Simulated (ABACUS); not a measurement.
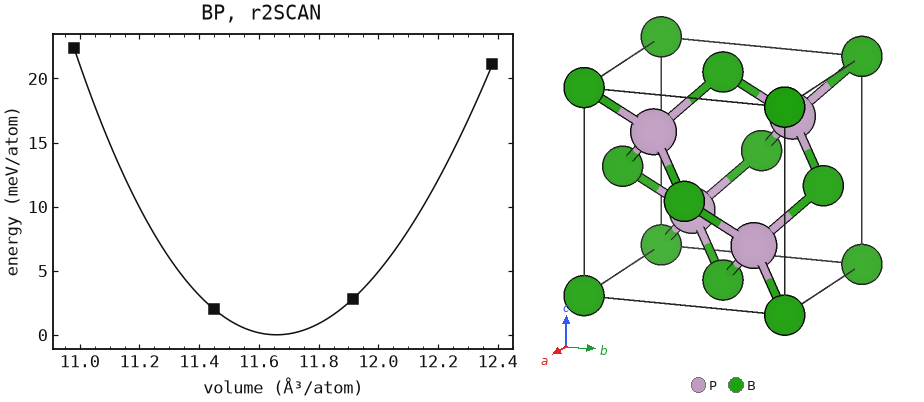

The picture above shows the energy against volume for BP, space group F-43m (No. 216). The conventional cell is drawn beside the plot.

Structure:
```
P B
1.0
     0.00000    2.26900    2.26900
     2.26900    0.00000    2.26900
     2.26900    2.26900    0.00000
P B
1 1
Direct
  0.75000 0.75000 0.75000
  0.00000 0.00000 0.00000
```

How it was computed, with ABACUS 3.10.1: DFT in plane waves or numerical atomic orbitals with pseudopotentials, no spin polarisation; energies at scaled volumes of the given cell, shape and fractions fixed, counted from the fit's minimum, third-order Birch-Murnaghan fit. Level: r2SCAN.

k mesh 6×6×6; occupations Fermi–Dirac; smearing width 0.05 eV; potentials SG15 ONCV 1.2 PBE; wave cutoff 1197 eV; density cutoff 4789 eV; program settings basis pw.

From this curve and the settings, what does the calculation give for the pressure at the same points?

The pressure falls from 11.08 GPa at volume 10.98 Å³/atom to −8.92 GPa at 12.38 Å³/atom, and changes sign near 11.67 Å³/atom.

```
volume (Å³/atom)  pressure (GPa)
           10.98           11.08
           11.45            3.11
           11.92           -3.48
           12.38           -8.92
```

Timing: 4 of the runs behind this (r2SCAN equation of state; inputs of 2 atoms) took 7.5 to 10 s of wall time each, on 4 MPI ranks of AMD EPYC 7R43 (Zen 3). The hosts were shared with other jobs.
